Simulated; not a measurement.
# PHS (singlet): trial inputs and their diagnosis at distance P1–S2 = 1.571 Å

3 inputs are run for PHS (singlet) as typed; the log has to tell whether the result can be used and what must change.

The runs use an electronic-structure code, Gaussian basis; the settings change from run to run.

30 further runs of the same task are left out: 2 for a mislabelled method, 2 for a known fault of the program, 22 that didn't finish, 4 set aside as unsound or not needed.

## 1. The system

The geometry derives from a PBE0/def2-TZVP stationary point (not a proven minimum). One bond is set to the value named and the two fragments are kept rigid.

3 atoms, charge 0, spin multiplicity 1.

Atoms are counted from 1 here; the program's logs count them from 0.

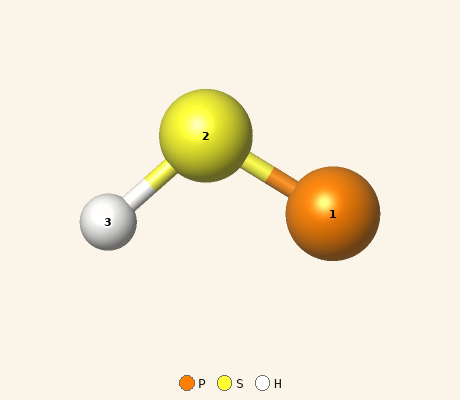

The structure; phosphorus orange, sulfur yellow, hydrogen white; atoms are numbered from 1 in the order of the file.

## 2. Try 1

in.yaml

```yaml
crystal:
  periodic: [false, false, false]
  atoms:
    - {symbol: P, position_ang: [0.000000, 0.026166, 0.817369]}
    - {symbol: S, position_ang: [0.000000, -0.063761, -0.751055]}
    - {symbol: H, position_ang: [0.000000, 1.224327, -1.224710]}
basis:
  gaussian: {orbitals: STO-3G}
magnetization: {spin_polarized: false, initial_magnetization: 1}
correlation: {method: mp2, electrons: outside_noble_gas}
```

Started as:

```
> dft run in.yaml --threads 1 --pin off --events-out ev --progress --plain --max-ram 2393MiB
```

Log:

```text
Error: a molecule whose nuclei and cores have a total charge of 32 cannot have a net charge of 0 together with 1 unpaired electrons
```

It took 0.03 s on 1 thread of Intel Xeon 6975P-C, shared host.

Diagnosis: The run was refused. The number of unpaired electrons doesn't fit the electron count. Cure: make charge and initial_magnetization agree.

## 3. Try 2

in.yaml

```yaml
crystal:
  periodic: [false, false, false]
  atoms:
    - {symbol: P, position_ang: [0.050000, -0.013761, -0.701055]}
    - {symbol: S, position_ang: [0.000000, -0.063761, -0.751055]}
    - {symbol: H, position_ang: [0.000000, 1.224327, -1.224710]}
basis:
  gaussian: {orbitals: STO-3G}
correlation: {method: fci, electrons: outside_noble_gas}
accuracy: high
```

The command is unchanged.

Log:

```text
Functional definition: HF
  name "HF"
  cite "Fock, Z. Phys. 61, 126 (1930) doi:10.1007/BF01340294"
  parent pbe
  exchange = exact_x
  correlation = 0
318 factors; integrals over basis functions are off by at most 2.8e-8 eV
mean field evaluation 1: about 4188.6900 eV, gradient 1.6e2 eV
mean field evaluation 2: about 4183.4246 eV, gradient 1.6e2 eV
mean field evaluation 4: about 4176.5680 eV, gradient 6.5e-1 eV
mean field evaluation 8: about 4176.5623 eV, gradient 1.7e-3 eV
mean field 4176.56233647 eV, 153.4858348897 hartree, gradient 2.4e-8 eV, S^2 0.000000; 0 other end points of the search recorded, 0 dependent functions left out
10 core orbitals not correlated: weight in the atoms' cores, before any rotation towards them, 0.355 or more for the frozen orbitals, at most 0.045 for the correlated occupied ones
reference 4176.56233647 eV, 153.4858348897 hartree; 6, 6 occupied and 3, 3 virtual orbitals, 318 factors
state 4176.04454633 eV, 153.4668064530 hartree
Total energy: 4176.04454633 eV, 153.4668064530 hartree
```

Run time: 0.21 s. Hardware: 1 thread of Intel Xeon 6975P-C, shared host.

Diagnosis: The run converged, which proves nothing about the input. One atom lies on top of another. The shortest distance is 0.09 Å, against 1.37 Å in the geometry of step 1. Its energy belongs to another geometry. Cure: restore its position.

## 4. Try 3

in.yaml

```yaml
crystal:
  periodic: [false, false, false]
  atoms:
    - {symbol: P, position_ang: [0.000000, 0.013847, 0.432552]}
    - {symbol: S, position_ang: [0.000000, -0.033742, -0.397458]}
    - {symbol: H, position_ang: [0.000000, 0.647914, -0.648117]}
basis:
  gaussian: {orbitals: def2-SVP}
magnetization: {spin_polarized: false}
correlation: {method: ccsd_t, electrons: outside_noble_gas, diis_vectors: 1}
accuracy: high
output: {forces: true}
```

Same command.

Log:

```text
Functional definition: HF
  name "HF"
  cite "Fock, Z. Phys. 61, 126 (1930) doi:10.1007/BF01340294"
  parent pbe
  exchange = exact_x
  correlation = 0
705 factors; integrals over basis functions are off by at most 3.4e-9 eV
mean field evaluation 1: about -19922.5877 eV, gradient 1.8e1 eV
mean field evaluation 2: about -19922.6725 eV, gradient 1.8e1 eV
mean field evaluation 4: about -19923.7430 eV, gradient 1.3e0 eV
mean field evaluation 8: about -19923.7549 eV, gradient 3.8e-2 eV
mean field evaluation 16: about -19923.5681 eV, gradient 4.5e0 eV
mean field -19923.75493441 eV, -732.1844890335 hartree, gradient 2.5e-8 eV, S^2 0.000000; 0 other end points of the search recorded, 0 dependent functions left out
10 core orbitals not correlated: weight in the atoms' cores, before any rotation towards them, 1.000 or more for the frozen orbitals, at most 0.000 for the correlated occupied ones
reference -19923.75493441 eV, -732.1844890335 hartree; 6, 6 occupied and 25, 25 virtual orbitals, 705 factors
second order -6.07435210 eV of doubles, -0.00000000 eV of singles
cycle   1  -6.59801210 eV  change   -5.2e-1 eV  update   5.8e-2
cycle   2  -6.80951949 eV  change   -2.1e-1 eV  update   2.2e-2
cycle   3  -6.82152152 eV  change   -1.2e-2 eV  update   7.4e-3
cycle   4  -6.82183684 eV  change   -3.2e-4 eV  update   3.1e-3
cycle   5  -6.81941208 eV  change    2.4e-3 eV  update   1.2e-3
cycle   6  -6.81870115 eV  change    7.1e-4 eV  update   4.4e-4
cycle   7  -6.81821750 eV  change    4.8e-4 eV  update   2.0e-4
cycle   8  -6.81815408 eV  change    6.3e-5 eV  update   8.9e-5
cycle   9  -6.81812015 eV  change    3.4e-5 eV  update   4.4e-5
cycle  10  -6.81811512 eV  change    5.0e-6 eV  update   2.1e-5
cycle  11  -6.81811139 eV  change    3.7e-6 eV  update   9.8e-6
cycle  12  -6.81811066 eV  change    7.3e-7 eV  update   5.3e-6
cycle  13  -6.81810973 eV  change    9.3e-7 eV  update   2.4e-6
cycle  14  -6.81810975 eV  change   -1.7e-8 eV  update   1.2e-6
cycle  15  -6.81810962 eV  change    1.4e-7 eV  update   6.5e-7
cycle  16  -6.81810976 eV  change   -1.4e-7 eV  update   2.8e-7
cycle  17  -6.81810978 eV  change   -2.7e-8 eV  update   1.5e-7
cycle  18  -6.81810995 eV  change   -1.6e-7 eV  update   6.7e-8
cycle  19  -6.81810989 eV  change    6.0e-8 eV  update   3.3e-8
cycle  20  -6.81810992 eV  change   -3.1e-8 eV  update   2.4e-8
cycle  21  -6.81810992 eV  change   -2.7e-9 eV  update   1.6e-8
cycle  22  -6.81810982 eV  change    9.7e-8 eV  update   9.5e-8
cycle  23  -6.81810982 eV  change    5.1e-9 eV  update   3.6e-8
cycle  24  -6.81810982 eV  change    2.6e-9 eV  update   1.5e-8
cycle  25  -6.81810982 eV  change  -1.0e-10 eV  update   6.0e-9
cycle  26  -6.81810982 eV  change   3.0e-11 eV  update   2.2e-9
cycle  27  -6.81810982 eV  change  -2.2e-10 eV  update  8.0e-10
perturbative correction -0.17842431 eV, -0.0065569726 hartree
the calculation of the forces begins
Total energy: -19930.75146854 eV, -732.4416069204 hartree
Atom 0 at     0.000000     0.013847     0.432552 Å, force    -0.000000    25.770686   584.896518 eV/Å
Atom 1 at     0.000000    -0.033742    -0.397458 Å, force    -0.000000  -128.522842  -537.657932 eV/Å
Atom 2 at     0.000000     0.647914    -0.648117 Å, force     0.000000   102.752156   -47.238586 eV/Å
Dipole moment:     0.000000     0.142505    -0.434385 e Å
```

It took 0.93 s on 1 thread of Intel Xeon 6975P-C, shared host.

Diagnosis: The run converged, which proves nothing about the input. The coordinates are scaled by the bohr-ångström factor. The shortest distance is 0.73 Å, against 1.37 Å in the geometry of step 1. Its energy belongs to another geometry. To mend it, restore the coordinates in ångström.

## 5. Summary

```tsv
try	level	ended	cause	time
1	MP2 on ROHF/STO-3G	refused	the number of unpaired electrons doesn't fit the electron count	0.03 s
2	FCI/STO-3G	converged	one atom lies on top of another	0.21 s
3	CCSD(T) on RHF/def2-SVP	converged	the coordinates are scaled by the bohr-ångström factor	0.93 s
```

1 refused, 2 converged. The input that converges on a wrong geometry or spin is the dangerous one: no error points at it, so geometry and ⟨S²⟩ have to be checked.
